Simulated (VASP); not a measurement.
# Converging a slab model of the (1 1 0) face of Rb (space group 229)

Wanted: the error that each setting leaves in the work function or ionisation potential of the (1 1 0) face of Rb (space group 229).

Main program and level: VASP 6.6.1; PBEsol; plane waves and PAW (Rb_pv), in the first sound run; inputs show where later runs differ.

## (1) The structure

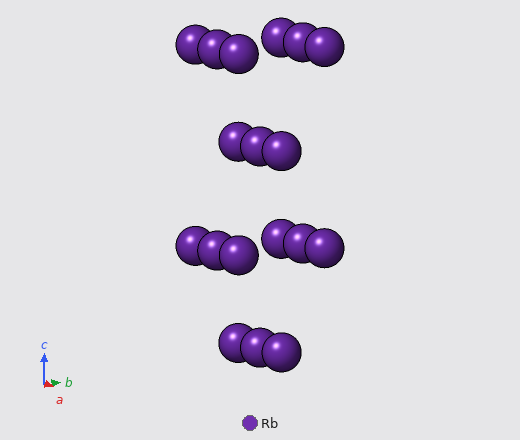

Start, viewed from the side, with the c axis up; rubidium purple. 2×1×1 cells are drawn. Some periodic images of atoms are drawn too.

The cell holds 4 atoms: 4 Rb. Its edges and angles: a = 4.854 Å, b = 7.927 Å, c = 27.890 Å, α = 90.0°, β = 90.0°, γ = 144.7°. It derives from Rb. Vacuum lies along c.

Structure file:

```xyz
4
Lattice="4.8541 0.0000 0.0000 -6.4721 4.5765 0.0000 0.0000 0.0000 27.8900" Properties=species:S:1:pos:R:3
Rb    0.0000    0.0000   19.8900
Rb   -3.2360    2.2882   15.9267
Rb    0.0000    0.0000   11.9633
Rb   -3.2360    2.2882    8.0000
```

## (2) The base run

The base run sets the number that all others are held against.

Input file INCAR:

```
SYSTEM = Rb
PREC = Normal
ENCUT = 350
EDIFF = 1E-06
NELM = 120
ISMEAR = 0
SIGMA = 0.05
LREAL = .FALSE.
ALGO = Normal
GGA = PS
NBANDS = 20
LORBIT = 11
LWAVE = .FALSE.
LCHARG = .FALSE.
KPAR = 4
IDIPOL = 3
LDIPOL = .TRUE.
DIPOL = 0.5 0.5 0.5
LVHAR = .TRUE.
LVACPOTAV = .TRUE.
NEDOS = 1500
```

Input file POSCAR:

```
Rb
1.0
    4.8540723882      0.0000000000      0.0000000000
   -6.4720965176      4.5764633361      0.0000000000
    0.0000000000      0.0000000000     27.8900005257
Rb
4
Direct
    0.0000000000      0.0000000000      0.7131588440
    0.0000000000      0.5000000000      0.5710529480
    0.0000000000      0.0000000000      0.4289470520
    0.0000000000      0.5000000000      0.2868411560
```

Input file KPOINTS:

```
Automatic mesh
0
Gamma
9 9 1
0 0 0
```

The projector-augmented-wave data sets are Rb_pv (PBE family, release 64).

Run with:

```bash
mpirun -np 4 vasp_std
```

The program printed:

```text
[banner, memory and clock lines left out]
running    4 mpi-ranks, on    1 nodes
 distrk:  each k-point on    1 cores,    4 groups
 distr:  one band on    1 cores,    1 groups

 POSCAR found type information on POSCAR Rb
 POSCAR found :  1 types and       4 ions
|                                                                             |
|               ----> ADVICE to this user running VASP <----                  |
|                                                                             |
|     You enforced a specific xc type in the INCAR file but a different       |
|     [... a line on the potential file left out ...]
|     I HOPE YOU KNOW WHAT YOU ARE DOING!                                     |
|                                                                             |

 LDA part: xc-table for (Slater+PW92), standard interpolation
 POSCAR, INCAR and KPOINTS ok, starting setup
 FFT: planning ... GRIDC
 FFT: planning ... GRID_SOFT
 FFT: planning ... GRID
 WAVECAR not read
 entering main loop
       N       E                     dE             d eps       ncg     rms          rms(c)
DAV:   1     0.415668878789E+02    0.41567E+02   -0.88889E+03  1424   0.695E+02
DAV:   2    -0.277844510854E+01   -0.44345E+02   -0.43008E+02  1112   0.120E+02
DAV:   3    -0.385567990190E+01   -0.10772E+01   -0.10597E+01  1280   0.151E+01
DAV:   4    -0.389406220904E+01   -0.38382E-01   -0.38281E-01  1300   0.197E+00
DAV:   5    -0.389537704564E+01   -0.13148E-02   -0.13143E-02  1348   0.291E-01    0.334E+00
DAV:   6    -0.378327325062E+01    0.11210E+00   -0.40803E-01  1216   0.238E+00    0.184E+00
DAV:   7    -0.377001209523E+01    0.13261E-01   -0.39951E-02  1168   0.768E-01    0.750E-01
DAV:   8    -0.376543931950E+01    0.45728E-02   -0.83102E-03  1220   0.357E-01    0.118E-01
DAV:   9    -0.376570571386E+01   -0.26639E-03   -0.24386E-03  1256   0.162E-01    0.556E-02
DAV:  10    -0.376602278487E+01   -0.31707E-03   -0.66839E-04  1184   0.800E-02    0.261E-02
DAV:  11    -0.376637329159E+01   -0.35051E-03   -0.36817E-04  1124   0.439E-02    0.163E-02
DAV:  12    -0.376656546968E+01   -0.19218E-03   -0.27005E-04  1076   0.358E-02    0.106E-02
DAV:  13    -0.376660115404E+01   -0.35684E-04   -0.17929E-04  1116   0.272E-02    0.648E-03
DAV:  14    -0.376661323012E+01   -0.12076E-04   -0.30216E-05  1152   0.138E-02    0.387E-03
DAV:  15    -0.376662863607E+01   -0.15406E-04   -0.85059E-06   876   0.723E-03    0.242E-03
DAV:  16    -0.376667727409E+01   -0.48638E-04   -0.10685E-05   852   0.807E-03    0.146E-03
DAV:  17    -0.376669714287E+01   -0.19869E-04   -0.42943E-06   900   0.519E-03    0.101E-03
DAV:  18    -0.376670864715E+01   -0.11504E-04   -0.21283E-06   848   0.281E-03    0.352E-04
DAV:  19    -0.376670935459E+01   -0.70744E-06   -0.10811E-07   760   0.751E-04
|                                                                             |
|           W    W    AA    RRRRR   N    N  II  N    N   GGGG   !!!           |
|           W    W   A  A   R    R  NN   N  II  NN   N  G    G  !!!           |
|           W    W  A    A  R    R  N N  N  II  N N  N  G       !!!           |
|           W WW W  AAAAAA  RRRRR   N  N N  II  N  N N  G  GGG   !            |
|           WW  WW  A    A  R   R   N   NN  II  N   NN  G    G                |
|           W    W  A    A  R    R  N    N  II  N    N   GGGG   !!!           |
|                                                                             |
|     Did not find any points to average over, which means that no vacuum     |
|     field-free region was found. Please increase the size of  your cell     |
|     in the dimension of the dipole correction to obtain accurate            |
|     workfunction values.                                                    |
|                                                                             |

   1 F= -.37667094E+01 E0= -.37651225E+01  d E =-.317379E-02
```

The job ended after 42 s (4 MPI ranks of AMD EPYC 7R43, shared host; peak memory 1.5 GiB; 2.7 min of CPU time).

Lines that name or quote the potential files are left out of all logs, and their timing lines are given in words.

Parts of OUTCAR (step 2):

```text
ion  position               nearest neighbor table
   1  0.000  0.000  0.713-   2 4.85   2 4.85   2 5.61   2 5.61
   2  0.000  0.500  0.571-   1 4.85   1 4.85   3 4.85   3 4.85   1 5.61   1 5.61   3 5.61   3 5.61

  LATTYP: Found a base centered orthorhombic cell.
 ALAT       =     5.6050000000
 B/A-ratio  =     1.4142135624
 C/A-ratio  =     4.9759144560

 Subroutine GETGRP returns: Found  8 space group operations
 (whereof  4 operations were pure point group operations)

The static configuration has the point symmetry C_2v.
 The point group associated with its full space group is D_2h.

 Found     25 irreducible k-points:

   k-points           NKPTS =     25   k-points in BZ     NKDIM =     25   number of bands    NBANDS=     20

   dimension x,y,z NGX =    24 NGY =   36 NGZ =  128
   dimension x,y,z NGXF=    48 NGYF=   72 NGZF=  256

   ENCUT  =  350.0 eV  25.72 Ry    5.07 a.u.   7.40 12.09 42.54*2*pi/ulx,y,z

   NELECT =      28.0000    total number of electrons

 k-points in reciprocal lattice and weights: Automatic mesh
   0.00000000  0.00000000  0.00000000       0.012
   0.11111111 -0.00000000  0.00000000       0.025
   0.22222222 -0.00000000  0.00000000       0.025
   0.33333333 -0.00000000  0.00000000       0.025
   0.44444444 -0.00000000  0.00000000       0.025
   0.00000000  0.11111111  0.00000000       0.049
   0.11111111  0.11111111  0.00000000       0.049
   0.22222222  0.11111111  0.00000000       0.049
   0.33333333  0.11111111  0.00000000       0.049
[...]
-0.33333333  0.44444444  0.00000000       0.049
  -0.22222222  0.44444444  0.00000000       0.025

 dipolmoment           0.000000      0.000000      0.000000 electrons x Angstroem

 average (electrostatic) potential at core
       1 -18.0743       2 -17.8870       3 -17.8870       4 -18.0743

 E-fermi :  -1.5591

 k-point     1 :       0.0000    0.0000    0.0000
  band No.  band energies     occupation
    ...
     12     -14.4386      2.00000
     13      -3.4603      2.00000
     14      -3.1087      2.00000
     15      -2.5384      2.00000
     16      -1.8470      2.00000
     17      -0.8412      0.00000
     18      -0.4431      0.00000
     19       0.1293      0.00000
     20       0.8287      0.00000

 k-point     2 :       0.1111   -0.0000    0.0000
  band No.  band energies     occupation
    ...
     12     -14.4481      2.00000
     13      -3.1654      2.00000
     14      -2.8221      2.00000
     15      -2.2591      2.00000
     16      -1.5681      1.20189
     17      -0.7011      0.00000
     18      -0.2501      0.00000
     19       0.2796      0.00000
     20       0.6071      0.00000

 k-point     3 :       0.2222   -0.0000    0.0000
  band No.  band energies     occupation
    ...
     10     -14.4725      2.00000
     11     -14.4669      2.00000
     12     -14.4583      2.00000
     13      -2.3427      2.00000
     14      -2.0262      2.00000
     15      -1.4934      0.06297
     16      -0.8332      0.00000
     17      -0.2945      0.00000
     18      -0.0648      0.00000
     19       0.0828      0.00000
    ...

  Total       -0.2478137     -0.3348849     -0.1393091     -0.1231372      0.0000000      0.0000000
  in kB       -0.6408422     -0.8660069     -0.3602511     -0.3184309      0.0000000      0.0000000
  external PRESSURE =      -0.6223667 kB  Pullay stress =       0.0000000 kB

  energy-cutoff  :      350.00
  volume of cell :      619.56
      direct lattice vectors                 reciprocal lattice vectors
     4.854072388  0.000000000  0.000000000     0.206012585  0.291345792  0.000000000
    -6.472096518  4.576463336  0.000000000     0.000000000  0.218509344  0.000000000
     0.000000000  0.000000000 27.890000526     0.000000000  0.000000000  0.035855145

 POSITION                                       TOTAL-FORCE (eV/Angst)
 -----------------------------------------------------------------------------------
      0.00000      0.00000     19.89000         0.000000      0.000000     -0.013691
     -3.23605      2.28823     15.92667         0.000000      0.000000      0.006383
      0.00000      0.00000     11.96333         0.000000      0.000000     -0.006383
     -3.23605      2.28823      8.00000         0.000000      0.000000      0.013691
 -----------------------------------------------------------------------------------
    total drift:                               -0.000000      0.000000      0.000000

  FREE ENERGIE OF THE ION-ELECTRON SYSTEM (eV)
  ---------------------------------------------------
  free  energy   TOTEN  =        -3.7667093546 eV

  energy  without entropy=       -3.7635355686  energy(sigma->0) =       -3.76512246

 vacuum level on the upper side and lower side of the slab         0.711         0.711

 total charge
# of ion       s       p       d       tot
------------------------------------------
    1        0.153   5.935   0.010   6.097
    2        0.144   5.947   0.014   6.106
    3        0.144   5.947   0.014   6.106
    4        0.153   5.935   0.010   6.097
--------------------------------------------------
tot          0.594  23.763   0.049  24.406

[... 3 further parts left out ...]
```

The PAW data sets were made with PBE, which is usual practice but a small mismatch for other functionals.

This step gave:

* electronic cycles: 19
* electrons: 28
* free energy (TOTEN): -3.767 eV
* energy at zero smearing: -3.765 eV
* Fermi energy: -1.559 eV
* metallic: yes
* dipole moment: 0, 0, 0 e·Å
* vacuum levels: 0.711, 0.711 eV
* work functions of the upper and lower face: 2.270, 2.270 eV
* highest filled level below the vacuum: 2.270 eV

The planar average of the electrostatic potential oscillates, so the rows of the table below give means over windows of 2 Å about each position, cut where the curve ends. Its maxima inside the range that stand out by 2 % of the span (Å: eV): 9.9: 1.88, 13.9: 1.87, 18.0: 1.88. Its minima: 7.5: 0.555, 12.0: 0.667, 15.9: 0.667, 20.4: 0.555.

Zero at the Fermi level. Table of planar average of the electrostatic potential by height; means over each step:

| height (Å) | planar average of the electrostatic potential (eV) |
| --- | --- |
| 0 | 2.28 |
| 2 | 2.27 |
| 4 | 2.24 |
| 6 | 1.59 |
| 8 | 0.667 |
| 10 | 1.49 |
| 12 | 0.766 |
| 14 | 1.48 |
| 16 | 0.766 |
| 18 | 1.49 |
| 20 | 0.651 |
| 22 | 1.67 |
| 24 | 2.24 |
| 26 | 2.27 |

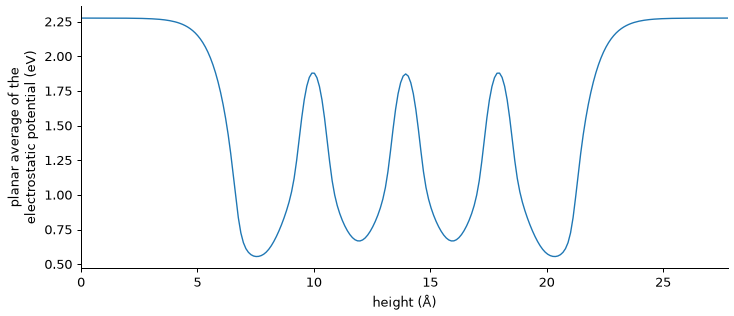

Planar average of the electrostatic potential against height.

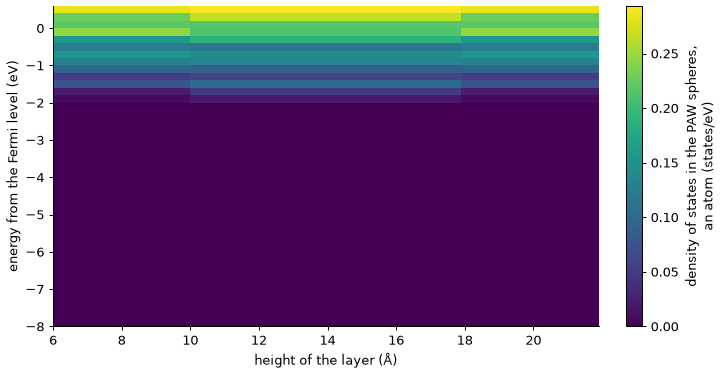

Density of states in the PAW spheres, an atom over height of the layer and energy from the Fermi level.

The highest filled level lies 2.27 eV below the vacuum at the upper face.

The map of layer states is cut here 0.5 eV above the Fermi level, so it leaves out the states above that.

## (3) Another mesh, mesh points along a 3, k-mesh 3×3×1

The mesh decides how well the Fermi level or the band edge is found.

Edit INCAR of step 2 so:

```diff
@@ -14,3 +14,3 @@
 LCHARG = .FALSE.
-KPAR = 4
+NCORE = 4
 IDIPOL = 3
@@ -20,2 +20 @@
 LVACPOTAV = .TRUE.
-NEDOS = 1500
```

POSCAR is that of step 2.

Input file KPOINTS:

```
Automatic mesh
0
Gamma
3 3 1
0 0 0
```

Run with:

```bash
mpirun -np 4 vasp_std
```

The program printed:

```text
[banner, memory and clock lines left out]
running    4 mpi-ranks, on    1 nodes
 distrk:  each k-point on    4 cores,    1 groups
 distr:  one band on    4 cores,    1 groups

 POSCAR found type information on POSCAR Rb
 POSCAR found :  1 types and       4 ions
 [... a notice as in an earlier step ...]

 LDA part: xc-table for (Slater+PW92), standard interpolation
 POSCAR, INCAR and KPOINTS ok, starting setup
 FFT: planning ... GRIDC
 FFT: planning ... GRID_SOFT
 FFT: planning ... GRID
 WAVECAR not read
 entering main loop
       N       E                     dE             d eps       ncg     rms          rms(c)
DAV:   1     0.402516813287E+02    0.40252E+02   -0.90274E+03   224   0.704E+02
DAV:   2    -0.303217697269E+01   -0.43284E+02   -0.42502E+02   176   0.118E+02
DAV:   3    -0.398236854254E+01   -0.95019E+00   -0.94152E+00   208   0.150E+01
DAV:   4    -0.401816964159E+01   -0.35801E-01   -0.35757E-01   208   0.201E+00
DAV:   5    -0.401908672859E+01   -0.91709E-03   -0.91695E-03   212   0.271E-01    0.320E+00
DAV:   6    -0.390546047467E+01    0.11363E+00   -0.42887E-01   184   0.209E+00    0.179E+00
DAV:   7    -0.388266828188E+01    0.22792E-01   -0.58471E-02   192   0.853E-01    0.661E-01
DAV:   8    -0.387731474550E+01    0.53535E-02   -0.11787E-02   200   0.354E-01    0.130E-01
DAV:   9    -0.387748492898E+01   -0.17018E-03   -0.32122E-03   188   0.190E-01    0.613E-02
DAV:  10    -0.387788145299E+01   -0.39652E-03   -0.19222E-03   188   0.115E-01    0.365E-02
DAV:  11    -0.387813741596E+01   -0.25596E-03   -0.56893E-04   192   0.463E-02    0.192E-02
DAV:  12    -0.387840734522E+01   -0.26993E-03   -0.22599E-04   168   0.318E-02    0.107E-02
DAV:  13    -0.387846135321E+01   -0.54008E-04   -0.17519E-04   180   0.264E-02    0.677E-03
DAV:  14    -0.387844203943E+01    0.19314E-04   -0.41114E-05   172   0.158E-02    0.557E-03
DAV:  15    -0.387845958179E+01   -0.17542E-04   -0.49733E-06   168   0.585E-03    0.317E-03
DAV:  16    -0.387852515010E+01   -0.65568E-04   -0.21071E-05   160   0.112E-02    0.240E-03
DAV:  17    -0.387853943387E+01   -0.14284E-04   -0.19987E-06   136   0.429E-03    0.132E-03
DAV:  18    -0.387855364655E+01   -0.14213E-04   -0.25737E-06   132   0.318E-03    0.608E-04
DAV:  19    -0.387855439046E+01   -0.74391E-06   -0.96639E-08   112   0.924E-04
 [... a notice as in an earlier step ...]

   1 F= -.38785544E+01 E0= -.38722856E+01  d E =-.125376E-01
```

Wall time 8.2 s (4 MPI ranks); peak memory 0.57 GiB; 30 s of CPU time.

OUTCAR, selected parts (step 3):

```text
 Found      4 irreducible k-points:

   k-points           NKPTS =      4   k-points in BZ     NKDIM =      4   number of bands    NBANDS=     20

   NELECT =      28.0000    total number of electrons

 E-fermi :  -1.6620

 k-point     1 :       0.0000    0.0000    0.0000
  band No.  band energies     occupation
    ...
     12     -14.4296      2.00000
     13      -3.4443      2.00000
     14      -3.0703      2.00000
     15      -2.5326      2.00000
     16      -1.8322      2.00000
     17      -0.8345      0.00000
     18      -0.4395      0.00000
     19       0.1312      0.00000
     20       0.8167      0.00000

 k-point     2 :       0.3333   -0.0000    0.0000
  band No.  band energies     occupation
    ...
      8     -14.4991      2.00000
      9     -14.4941      2.00000
     10     -14.4921      2.00000
     11     -14.4596      2.00000
     12     -14.4503      2.00000
     13      -1.1763      0.00000
     14      -0.8727      0.00000
     15      -0.5355      0.00000
     16      -0.4869      0.00000
     17      -0.4761      0.00000
    ...

  Total       -0.1626604     -0.4616318     -0.2945767     -0.4228094      0.0000000      0.0000000
  in kB       -0.4206373     -1.1937724     -0.7617707     -1.0933783      0.0000000      0.0000000
  external PRESSURE =      -0.7920601 kB  Pullay stress =       0.0000000 kB

 POSITION                                       TOTAL-FORCE (eV/Angst)
 -----------------------------------------------------------------------------------
      0.00000      0.00000     19.89000         0.000000      0.000000     -0.043636
     -3.23605      2.28823     15.92667         0.000000      0.000000      0.056965
      0.00000      0.00000     11.96333         0.000000      0.000000     -0.056965
     -3.23605      2.28823      8.00000         0.000000      0.000000      0.043636
 -----------------------------------------------------------------------------------
    total drift:                               -0.000000      0.000000      0.000000

  FREE ENERGIE OF THE ION-ELECTRON SYSTEM (eV)
  ---------------------------------------------------
  free  energy   TOTEN  =        -3.8785543905 eV

  energy  without entropy=       -3.8660168142  energy(sigma->0) =       -3.87228560

 vacuum level on the upper side and lower side of the slab         0.682         0.682

 total charge
# of ion       s       p       d       tot
------------------------------------------
    1        0.153   5.934   0.010   6.097
    2        0.148   5.943   0.014   6.104
    3        0.148   5.943   0.014   6.104
    4        0.153   5.934   0.010   6.097
--------------------------------------------------
tot          0.602  23.755   0.047  24.404

[... 8 parts as in an earlier step ...]

[... 4 further parts left out ...]
```

Numbers from this step:

* free energy (TOTEN): -3.879 eV
* energy at zero smearing: -3.872 eV
* Fermi energy: -1.662 eV
* vacuum levels: 0.682, 0.682 eV
* work functions of the upper and lower face: 2.344, 2.344 eV
* highest filled level below the vacuum: 2.344 eV

Force by atom:

| atom | x (eV/Å) | y (eV/Å) | z (eV/Å) | size |
| --- | --- | --- | --- | --- |
| Rb1 | 0.0000 | 0.0000 | -0.0436 | 0.0436 |
| Rb2 | 0.0000 | 0.0000 | 0.0570 | 0.0570 |
| Rb3 | 0.0000 | 0.0000 | -0.0570 | 0.0570 |
| Rb4 | 0.0000 | 0.0000 | 0.0436 | 0.0436 |

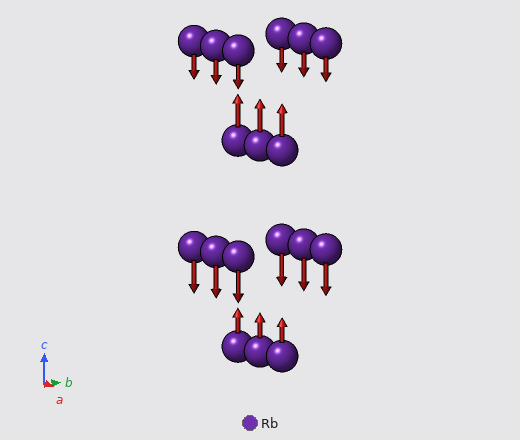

Force as arrows, the longest 0.0570 eV/Å. 2×1×1 cells are drawn. Some periodic images of atoms are drawn too.

Against the base run its depth below the vacuum changes by +0.07 eV and the energy by -26.8 meV an atom.

[end of part 1 of 4]

[Lines on the potential files, build, host, timing and source positions are cut from VASP's logs without a mark.]

[Logs are printed without paths, hosts, clocks, repeated set-up lines and the standing remarks that a program may print on its own settings, such as how far it seeks lower states.]

[Hosts, paths, dates, database ids (printed as entryN), source tags and the programs' standing remarks are cut or masked in the printed files.]

[Runs that stopped without an error message from VASP are left out.]

[In band tables of VASP the shares of atoms and orbitals are scaled to a sum of 1 inside the atoms' spheres.]
